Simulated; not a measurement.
**Formation energy and levels of the self-interstitial F_i (6-fold void) in K2TiF6 (P-3m1)**

Wanted: the transition levels of a self-interstitial in K2TiF6 (P-3m1), from a cell of 54 host atoms with 1 F put in.

Main program and level: unnamed code; place-levels on PBEsol runs: charge-transition levels and formation energies with image-charge correction and potential alignment at the atomic sites.

**1. Set-up**

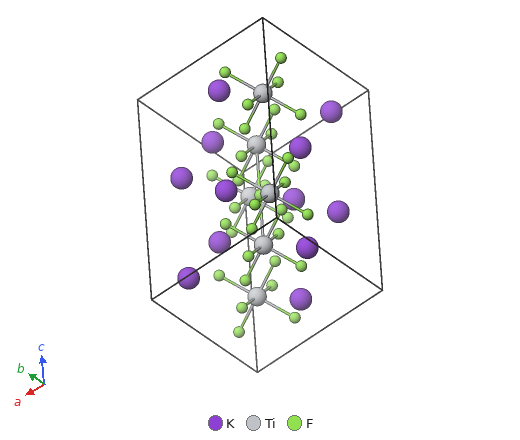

The starting structure, seen from a free direction (potassium purple, titanium light grey, fluorine green).

The cell holds 55 atoms: 12 K, 6 Ti and 37 F. Cell: a = 9.892 Å, b = 9.892 Å, c = 9.271 Å, α = 90.0°, β = 90.0°, γ = 120.0°. It derives from K2TiF6 (space group P-3m1). Nearest the centre at fractional (0.000, 1.000, 0.250): F55 at 0.00 Å, F25 at 2.01 Å, F18 at 2.01 Å, F19 at 2.01 Å, F24 at 2.01 Å, F13 at 2.01 Å, F10 at 2.01 Å, Ti7 at 2.32 Å.

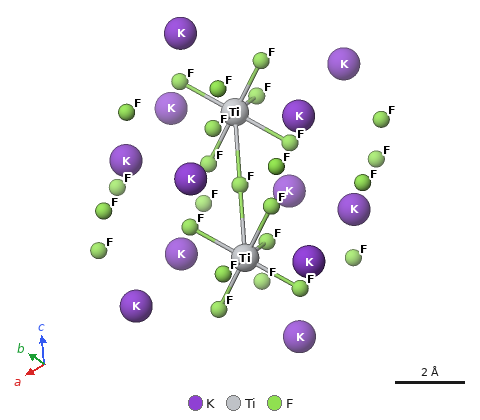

The atoms within 5 Å of the centre.

Structure file:

```xyz
55
Lattice="8.5671 4.9462 0.0000 -8.5671 4.9462 0.0000 0.0000 0.0000 9.2708" Properties=species:S:1:pos:R:3 pbc="T T T"
K    -5.7114    3.2975    3.2439
K     0.0000    3.2975    3.2439
K     5.7114    3.2975    3.2439
K    -2.8557    1.6487    1.3915
K     2.8557    1.6487    1.3915
K     0.0000    6.5950    1.3915
Ti    0.0000    0.0000    0.0000
Ti   -2.8557    4.9462    0.0000
Ti    2.8557    4.9462    0.0000
F     1.3456    0.7769    3.5904
F    -1.5101    5.7231    3.5904
F     4.2013    5.7231    3.5904
F    -1.3456    0.7769    3.5904
F    -4.2013    5.7231    3.5904
F     1.5101    5.7231    3.5904
F    -2.8557    3.3924    3.5904
F     2.8557    3.3924    3.5904
F     0.0000    8.3386    3.5904
F     0.0000    1.5538    1.0450
F    -2.8557    6.5000    1.0450
F     2.8557    6.5000    1.0450
F    -4.2013    4.1693    1.0450
F     1.5101    4.1693    1.0450
F     7.2215    4.1693    1.0450
F    -7.2215    4.1693    1.0450
F    -1.5101    4.1693    1.0450
F     4.2013    4.1693    1.0450
K    -5.7114    3.2975    7.8793
K     0.0000    3.2975    7.8793
K     5.7114    3.2975    7.8793
K    -2.8557    1.6487    6.0269
K     2.8557    1.6487    6.0269
K     0.0000    6.5950    6.0269
Ti    0.0000    0.0000    4.6354
Ti   -2.8557    4.9462    4.6354
Ti    2.8557    4.9462    4.6354
F     1.3456    0.7769    8.2258
F    -1.5101    5.7231    8.2258
F     4.2013    5.7231    8.2258
F    -1.3456    0.7769    8.2258
F    -4.2013    5.7231    8.2258
F     1.5101    5.7231    8.2258
F    -2.8557    3.3924    8.2258
F     2.8557    3.3924    8.2258
F     0.0000    8.3386    8.2258
F     0.0000    1.5538    5.6804
F    -2.8557    6.5000    5.6804
F     2.8557    6.5000    5.6804
F    -4.2013    4.1693    5.6804
F     1.5101    4.1693    5.6804
F     7.2215    4.1693    5.6804
F    -7.2215    4.1693    5.6804
F    -1.5101    4.1693    5.6804
F     4.2013    4.1693    5.6804
F    -8.5671    4.9462    2.3177
```

Screening for the image-charge correction: ε∞ = (2.35, 2.35, 2.30), ε0 = (9.46, 9.46, 10.69), from a response run on this crystal (DFPT, PBEsol) at that run's own cell.

The cell's shortest repeat is 9.3 Å.

**2. Charge states**

Levels follow from differences of total energies between charge states, each relaxed by itself.

Each atom starts 0.05 Å or so off its site in a random direction: a symmetric start keeps its symmetry, and would miss off-centre moves and Jahn–Teller distortions. Forces are taken at one point at (¼, ¼, ¼). The cell holds 1 electron more than the neutral one, with a uniform background that keeps it neutral on the whole.

The sampling was tested on the host first: at the k-points planned (1x1x1 shifted 0.25 0.25 0.25) its energy lies 0.000 eV an atom from the dense-mesh value, under the bound of 0.02 eV set for this test; that bounds the host's error, not the defect's.

One state's input; the others differ in charge, spin, start and seed, and in occupations where the table says so.

File qm1.relax/input.yaml:

```yaml
crystal:
  lattice:
    - [8.56710139, 4.94621829, 0.0]
    - [-8.56710139, 4.94621829, 0.0]
    - [0.0, 0.0, 4.63539788]
  atoms:
    - { symbol: K, position: [0.0, 0.66666667, 0.69981213] }
    - { symbol: K, position: [0.33333333, 0.33333333, 0.69981213] }
    - { symbol: K, position: [0.66666667, 0.0, 0.69981213] }
    - { symbol: K, position: [0.0, 0.33333333, 0.30018787] }
    - { symbol: K, position: [0.33333333, 0.0, 0.30018787] }
    - { symbol: K, position: [0.66666667, 0.66666667, 0.30018787] }
    - { symbol: Ti, position: [0.0, 0.0, 0.0] }
    - { symbol: Ti, position: [0.33333333, 0.66666667, 0.0] }
    - { symbol: Ti, position: [0.66666667, 0.33333333, 0.0] }
    - { symbol: F, position: [0.15707123, 0.0, 0.77455413] }
    - { symbol: F, position: [0.49040457, 0.66666667, 0.77455413] }
    - { symbol: F, position: [0.8237379, 0.33333333, 0.77455413] }
    - { symbol: F, position: [0.0, 0.15707123, 0.77455413] }
    - { symbol: F, position: [0.33333333, 0.8237379, 0.77455413] }
    - { symbol: F, position: [0.66666667, 0.49040457, 0.77455413] }
    - { symbol: F, position: [0.1762621, 0.50959543, 0.77455413] }
    - { symbol: F, position: [0.50959543, 0.1762621, 0.77455413] }
    - { symbol: F, position: [0.84292877, 0.84292877, 0.77455413] }
    - { symbol: F, position: [0.15707123, 0.15707123, 0.22544587] }
    - { symbol: F, position: [0.49040457, 0.8237379, 0.22544587] }
    - { symbol: F, position: [0.8237379, 0.49040457, 0.22544587] }
    - { symbol: F, position: [0.1762621, 0.66666667, 0.22544587] }
    - { symbol: F, position: [0.50959543, 0.33333333, 0.22544587] }
    - { symbol: F, position: [0.84292877, 0.0, 0.22544587] }
    - { symbol: F, position: [0.0, 0.84292877, 0.22544587] }
    - { symbol: F, position: [0.33333333, 0.50959543, 0.22544587] }
    - { symbol: F, position: [0.66666667, 0.1762621, 0.22544587] }
  supercell: [1, 1, 2]
  defects: [{ interstitial: { symbol: F, position: [0.0, 1.0, 0.25] } }]
total_charge: -1
basis:
  ecutwfc: 420
  xc_grid: 2
hamiltonian:
  xc: pbesol
kpoints:
  mp_grid: { grid: [1, 1, 1], shift: [0.25, 0.25, 0.25] }
scf:
  occupations: { method: fixed }
  max_iter: 100
output:
  forces: true
  charged_corrections: { epsilon: [2.35, 2.35, 2.3], static_epsilon: [9.46, 9.46, 10.69] }
relax:
  f_tol: 0.02
  max_steps: 80
  random_displacement: { amplitude: 0.05, seed: 2126 }
checkpoint:
  write: "../qm1.relax.run"
  compress: false
  write_wavefunctions: true
  write_every: 100000
```

Launch:

```console
> dft run input.yaml --threads 4 --pin off --max-ram 7536MiB --backend cpu --events-out ev --progress --plain --runs-dir out
```

Defect states can disperse in a cell of this size, so the energy is taken again at a 2×2×2 shifted mesh, on the relaxed structure.

The run of this state that the levels use, under PBEsol:

File qm1.point/input.yaml:

```yaml
crystal:
  checkpoint: "../qm1.relax.run"
  host: checkpoint
total_charge: -1
basis:
  ecutwfc: 420
  xc_grid: 2
hamiltonian:
  xc: pbesol
kpoints:
  mp_grid: { grid: [2, 2, 2], shift: [0.5, 0.5, 0.5] }
scf:
  occupations: { method: fermi_dirac, width: 0.01 }
  max_iter: 100
output:
  forces: true
  eigenvalues: true
  charged_corrections:
    epsilon: [2.35, 2.35, 2.3]
    static_epsilon: [9.46, 9.46, 10.69]
    defect_position: [0.0, 1.0, 0.25]
  eigenstates: { localisation: true }
  populations: true
  band_densities: [{ bands: [v1, v1] }, { bands: [c1, c1] }]
  write_density: true
  write_potential: true
  volumetric_format: npy
  elf: true
checkpoint:
  read: "../qm1.relax.run"
  write: "../qm1.point.run"
  compress: false
  write_wavefunctions: false
  write_every: 100000
```

Relaxations under PBEsol at one point at (¼, ¼, ¼); times on 4 threads of Arm Neoverse V1, shared host:

| charge | moment (μB) | occupations | outcome | steps | largest displacement against the far atoms (Å) | time |
| --- | --- | --- | --- | --- | --- | --- |
| −1 | 0 | fixed | converged | 25 | 1.28 | 4.6 min |
| 0 | 1 | fixed | converged | 23 | 1.59 | 8.8 min |
| +1 | 0 | fixed | not converged | - | - | 61 s |
| +1 | 0 | fermi-dirac | converged | 25 | 1.78 | 6.8 min |
| +1 | 2 | fixed | converged | 14 | 0.46 | 7.2 min |

Single points under PBEsol at a 2×2×2 shifted mesh; times on 4 threads of Arm Neoverse V1, shared host:

| charge | moment (μB) | occupations | outcome | time |
| --- | --- | --- | --- | --- |
| −1 | 0 | fermi-dirac | converged | 67 s |
| 0 | 1 | fermi-dirac | converged | 2 min |
| +1 | 0 | fermi-dirac | converged | 64 s |
| +1 | 2 | fermi-dirac | converged | 2.1 min |

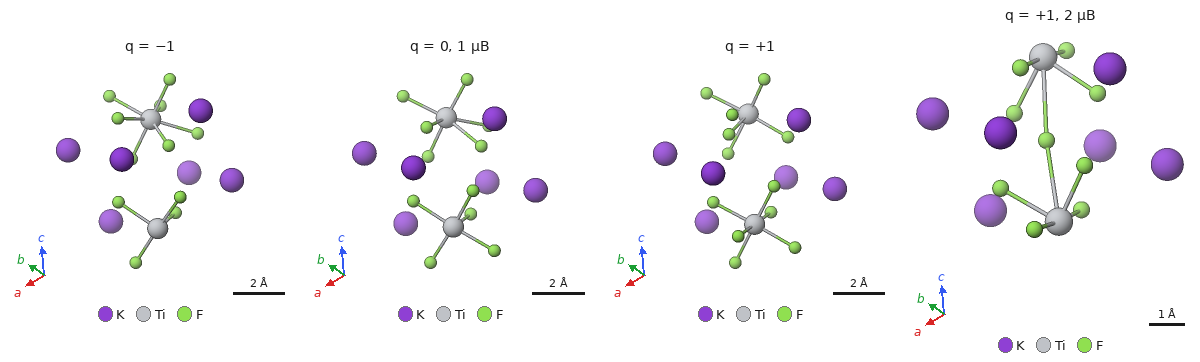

The structures near the centre after relaxation with PBEsol, by charge.

Distances (Å) from F55 to the nearest atoms after relaxation with PBEsol:

| charge | moment (μB) | 1. | 2. | 3. | 4. | 5. | 6. |
| --- | --- | --- | --- | --- | --- | --- | --- |
| −1 | 0 | Ti 1.93 | F 2.27 | F 2.27 | K 2.45 | F 2.47 | F 2.70 |
| 0 | 1 | Ti 1.98 | F 2.09 | F 2.39 | F 2.56 | K 2.57 | F 2.67 |
| +1 | 0 | F 1.71 | Ti 2.08 | F 2.47 | F 2.65 | F 2.68 | F 2.72 |
| +1 | 2 | F 2.01 | F 2.02 | F 2.09 | F 2.10 | F 2.43 | F 2.43 |

**3. Levels against the band edges, PBEsol**

A charged cell interacts with its images and the background, and its potential has another zero than the host's. place-levels removes the first by a point-charge model, screened by the static dielectric constant since the ions have relaxed around the charge, and the second by comparing potentials at atoms far from the defect.

The host is a run of the defect-free crystal in the same cutoffs, grids and k-points, so that basis and sampling errors cancel in part in the differences. Its band edges come from a run of the primitive cell that searches the zone for them. The host is run in a cell of 27 atoms on a matching mesh. Chemical potentials are energies per atom of F (F2 molecule), run with the same functional and cutoff.

File levels.point.yaml:

```yaml
host:
  run: host.point.run
  levels_from: { run: edges.point.run }
states: [qm1.point.run, q0_M1.point.run, qp1.point.run, qp1_M2.point.run]
geometry_from:
  qm1.point.run: qm1.relax.run
  q0_M1.point.run: q0_M1.relax.run
  qp1.point.run: qp1.relax_smeared.run
  qp1_M2.point.run: qp1_M2.relax.run
  host.point.run: host.relax.run
chemical_potentials:
  F:
    energy: -797.642924
    dataset: <sha256 of the dataset>
epsilon: [2.35, 2.35, 2.3]
static_epsilon: [9.46, 9.46, 10.69]
vertical:
  - { from: qm1.point.run, to: qm1.point_neutral.run }
  - { from: qp1.point.run, to: qp1.point_neutral.run }
  - { from: qp1_M2.point.run, to: qp1_M2.point_neutral.run }
```

Launch:

```console
> dft place-levels levels.point.yaml -- --threads 4 --pin off --max-ram 7536MiB
```

Numbers of over 12 decimals in the logs are rounded to 6 here.

Log:

```text
[... repeated set-up lines and file paths are left out, and long positions are rounded to six places ...]
(+1/0) 0.747 eV above the valence edge, 4.260 eV under the conduction edge
(0/-1) 1.656 eV above the valence edge, 3.351 eV under the conduction edge
formation energy of charge +1: +0.171 eV with the Fermi level at the valence edge
formation energy of charge 0: +0.918 eV with the Fermi level at the valence edge
formation energy of charge -1: +2.573 eV with the Fermi level at the valence edge
vertical -1 to 0: no energy, since no alignment is typed
  the change from vertical[0].from (qm1.point.run) to vertical[0].to (qm1.point_neutral.run): by its potential at epsilon [2.35, 2.35, 2.3] it stands at 0.996 0.000 0.470, with an rms radius of about 2.2 Å (1.1 1.4 1.2 Å across the planes of the cell's [...]
vertical +1 to 0: no energy, since no alignment is typed
  the change from vertical[1].from (qp1.point.run) to vertical[1].to (qp1.point_neutral.run): by its potential at epsilon [2.35, 2.35, 2.3] it stands at 0.903 0.230 0.417, with an rms radius of about 1.4 Å (1.0 1.0 0.0 Å across the planes of the cell's [...]
vertical +1 to 0: no energy, since no alignment is typed
  the change from vertical[2].from (qp1_M2.point.run) to vertical[2].to (qp1_M2.point_neutral.run): by its potential at epsilon [2.35, 2.35, 2.3] it stands at 0.014 0.009 0.244, with an rms radius of about 2.1 Å (0.8 0.0 1.9 Å across the planes of the cell's [...]
  edges by pbesol of host.levels_from (edges.point.run), its mesh sampled to repeats of 27.81 Å (the valence edge +0.006 eV and the conduction edge -0.024 eV from those of the host's own run), gap 5.007 eV; the host is sampled to repeats of 19.78 Å
  the defect's cells are sampled to repeats of 19.78 Å, like sampling
  charge +1: -62726.8951 eV with its correction of +0.253 eV, at epsilon [9.46, 9.46, 10.69], aligned at sites: +0.0263 eV, mean over 22 atomic sites at or beyond 4.64 Å from the defect at [0.0000, 1.0000, 0.2500], with +0.000000 for the charge's moments and [...]
  charge 0: +0.000 eV for its dipole among its images, +0.024 omitted
  charge -1: -62721.2746 eV with its correction of +0.141 eV, at epsilon [9.46, 9.46, 10.69], aligned at sites: +0.0851 eV, mean over 22 atomic sites at or beyond 4.64 Å from the defect at [0.0000, 1.0000, 0.2500], with +0.000000 for the charge's moments and [...]
  charge +1: states[3] (qp1_M2.point.run) stands 1.304 eV higher, with a moment of 2.00 μB against 0.00
  of states[2] (qp1.point.run): its alignment with the host at atomic sites is doubtful: a part of the defect, F at [0.9137, 0.2411, 0.3795], stands 3.15 Å off the defect's place or the host's site by it, at or past 2.76 Å (0.6 of the 4.64 Å from which on the [...]
  of states[1] (q0_M1.point.run): its alignment with the host at atomic sites is doubtful: a part of the defect, F at [0.8837, 0.7699, 0.4941], stands 3.00 Å off the defect's place or the host's site by it, at or past 2.76 Å (0.6 of the 4.64 Å from which on [...]
  of states[0] (qm1.point.run): its alignment with the host at atomic sites is doubtful: the cell is too small to show whether the defect's potential has decayed: take a larger one; [...]
  of states[3] (qp1_M2.point.run): it parts from the run at its places by a charge that spreads by about 1.9 Å along one vector (1.6 Å or more is wide), by its potential at epsilon [2.35, 2.35, 2.3], taken for that of held ions (one typed too small widens [...]
  of vertical[0].from (qm1.point.run): its displacements don't fall off away from the defect: farther atoms stand 0.091 Å off the host's places. [...]
  vertical[0].to (qm1.point_neutral.run): levels filled in part (TS 0.006 eV): its energy is of no whole electron's
  of vertical[0].to (qm1.point_neutral.run): its displacements don't fall off away from the defect: farther atoms stand 0.091 Å off the host's places. [...]
  of vertical[1].from (qp1.point.run): its displacements don't fall off away from the defect: farther atoms stand 0.056 Å off the host's places. [...]
  of vertical[1].to (qp1.point_neutral.run): 1 atoms far from the defect have another moment or other orbitals than at the change's other end, and its energy holds that difference: end both runs in one magnetic state; [...]
  of vertical[2].from (qp1_M2.point.run): stability_check_not_made; [...]
  of vertical[2].to (qp1_M2.point_neutral.run): it set out from the moments of a save, which an earlier run chose (saved_moments_taken)
```

It took 0.46 s on 4 threads of Arm Neoverse V1, shared host.

Levels between the charges placed, in eV above the valence top:

|  | gap (eV) | (+1/0) | (0/−1) |
| --- | --- | --- | --- |
| PBEsol | 5.01 | 0.75 | 1.66 |

Corrections by state:

| charge | moment (μB) | image terms and alignment (eV) | band filling (eV) | ε used | over the lowest of its charge, as the program ranks them, band filling apart (eV) |
| --- | --- | --- | --- | --- | --- |
| +1 | 0.0 | 0.253 | - | principal values (9.46, 9.46, 10.69) | 0.000 |
| 0 | 1.0 | 0.000 | - | - | 0.000 |
| −1 | 0.0 | 0.141 | - | principal values (9.46, 9.46, 10.69) | 0.000 |
| +1 | 2.0 | 0.393 | - | principal values (9.46, 9.46, 10.69) | 1.304 |

The charged structures listed were also run neutral, and place-levels reads from each pair, by the potential or the spins, how wide the charge is by which they differ; that can be the carrier of either run.

| charge | rms radius (Å) | spread where it is widest against the cell (Å) | wide from (Å) | reading |
| --- | --- | --- | --- | --- |
| +1 | 1.4 | 0.98 | 1.48 | narrow |
| −1 | 2.2 | 1.45 | 1.48 | narrow |

The neutral runs of these pairs need not share the spin of the lowest neutral state, and very wide values only mean spread over the cell.

From the program's caveats on the states, each cut to its opening words:

- charge +1: its alignment with the host at atomic sites is doubtful: a part of the defect, F at [0.9137, 0.2411, 0.3795], stands 3.15 Å off the defect's place or the [...]
- charge +1, 0 (1 μB), −1, +1 (2 μB): its alignment with the host at atomic sites is doubtful: the cell is too small to show whether the defect's potential has decayed: take a larger one
- charge +1: its displacements don't fall off away from the defect: farther atoms stand 0.056 Å off the host's places
- charge 0 (1 μB): its alignment with the host at atomic sites is doubtful: a part of the defect, F at [0.8837, 0.7699, 0.4941], stands 3.00 Å off the defect's place or the [...]
- charge 0 (1 μB): its displacements don't fall off away from the defect: farther atoms stand 0.031 Å off the host's places
- charge 0 (1 μB), +1 (2 μB): flagged: stability check not made
- charge −1: its displacements don't fall off away from the defect: farther atoms stand 0.091 Å off the host's places
- charge +1 (2 μB): it parts from the run at its places by a charge that spreads by about 1.9 Å along one vector (1.6 Å or more is wide), by its potential at epsilon [2.35, 2.35, [...]

Chemical potentials of the elements' reference phases, run alike. Formation energy by charge state (elemental references; gap 5.01 eV):

| charge | at valence top (eV) | at conduction bottom (eV) | correction included (eV) |
| --- | --- | --- | --- |
| +1 | 0.17 | 5.18 | 0.25 |
| 0 | 0.92 | 0.92 | 0.00 |
| −1 | 2.57 | -2.43 | 0.14 |

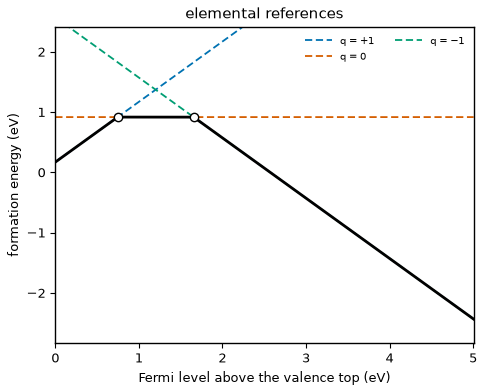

Formation energy against Fermi level; the thick line follows the lowest charge state and circles mark the transition levels.

Charge transition levels, in eV, zero at the valence-band top of the host:

|  | conduction bottom | valence top |
| --- | --- | --- |
| F_i (6-fold void) | 5.01 | 0.00 |

|  | level | energy (eV) |
| --- | --- | --- |
| F_i (6-fold void) | (+1/0) | 0.75 |
| F_i (6-fold void) | (0/−1) | 1.66 |

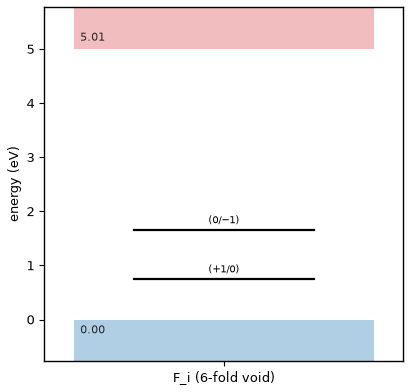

Charge transition levels. Shaded: valence and conduction bands.

**4. What a wrong or other choice does**

The levels are placed again with one choice changed, to see how much they rest on it.

levels.try0.yaml is levels.point.yaml with these lines changed:

```diff
-epsilon: [2.35, 2.35, 2.3]
-static_epsilon: [9.46, 9.46, 10.69]
+epsilon: 500.0
+static_epsilon: 500.0
```

Launch:

```console
> dft place-levels levels.try0.yaml -- --threads 4 --pin off --max-ram 7536MiB
```

Log:

```text
(+1/0) 0.885 eV above the valence edge, 4.122 eV under the conduction edge
(0/-1) 1.518 eV above the valence edge, 3.489 eV under the conduction edge
formation energy of charge +1: +0.033 eV with the Fermi level at the valence edge
formation energy of charge 0: +0.918 eV with the Fermi level at the valence edge
formation energy of charge -1: +2.435 eV with the Fermi level at the valence edge
vertical -1 to 0: no energy, since no alignment is typed
vertical +1 to 0: no energy, since no alignment is typed
vertical +1 to 0: no energy, since no alignment is typed
[...]
[... the lines on each state left out ...]
```

The job ended after 0.46 s (4 threads of Arm Neoverse V1, shared host).

The change: a very large dielectric constant, which removes the point-charge term and changes the alignment.

Levels in eV above the valence top; the changed ones are not the defect's:

|  | gap (eV) | (+1/0) | (0/−1) |
| --- | --- | --- | --- |
| changed | 5.01 | 0.88 | 1.52 |
| as set up | 5.01 | 0.75 | 1.66 |

The largest shift is 0.14 eV.

**5. What came out**

| Property | Result |
| --- | --- |
| gap of the host | 5.01 eV (PBEsol) |
| level (plus 1/0) | 0.75 eV above the valence top |
| level (0/minus 1) | 1.66 eV above the valence top |
| lowest of the charges placed, just above the valence top (0.02 eV) | +1 |
| lowest of the charges placed, just below the conduction bottom (0.02 eV) | −1 |
| lowest formation energy at mid-gap of the charges run, elemental references | 0.07 eV |

What this shows: Of the charges placed (−1, 0 and +1), the lowest changes at 0.75 eV (+1/0) and 1.66 eV (0/−1) above the valence top, in a gap of 5.01 eV. Charges above +1 and below −1 were not placed, so these runs say nothing of levels that involve them. States placed: +1 at 0 μB and 2 μB; 0 at 1 μB; −1 at 0 μB. Other spin states or structures, where not listed, weren't placed. At charge −1, 0 and +1 the atom put in ends up to 1.7 Å from its starting place, so the name tells the start alone and the levels can join different sites. The program doubts the alignment of potentials for at least one state, a sign that the cell is small. Limits: PBEsol makes the gap too small and tends to spread out bound carriers; where a gas molecule sets a chemical potential or the host's formation energy, its binding is uncorrected.

[Logs are printed without paths, hosts, clocks, repeated set-up lines and the standing remarks that a program may print on its own settings, such as how far it seeks lower states.]

[Hosts, paths, dates, database ids (printed as entryN), source tags and the programs' standing remarks are cut or masked in the printed files.]

[Where a table of states has a column of steps, it counts the stored structures, which are thinned; the runs took as many ionic steps or more.]

[A defect's name tells the site on which it was built; relaxed atoms can leave that site.]

[For some hosts the program warned that the k-mesh of the response run may be too coarse for force constants and the static dielectric constant; such warnings are not shown here.]
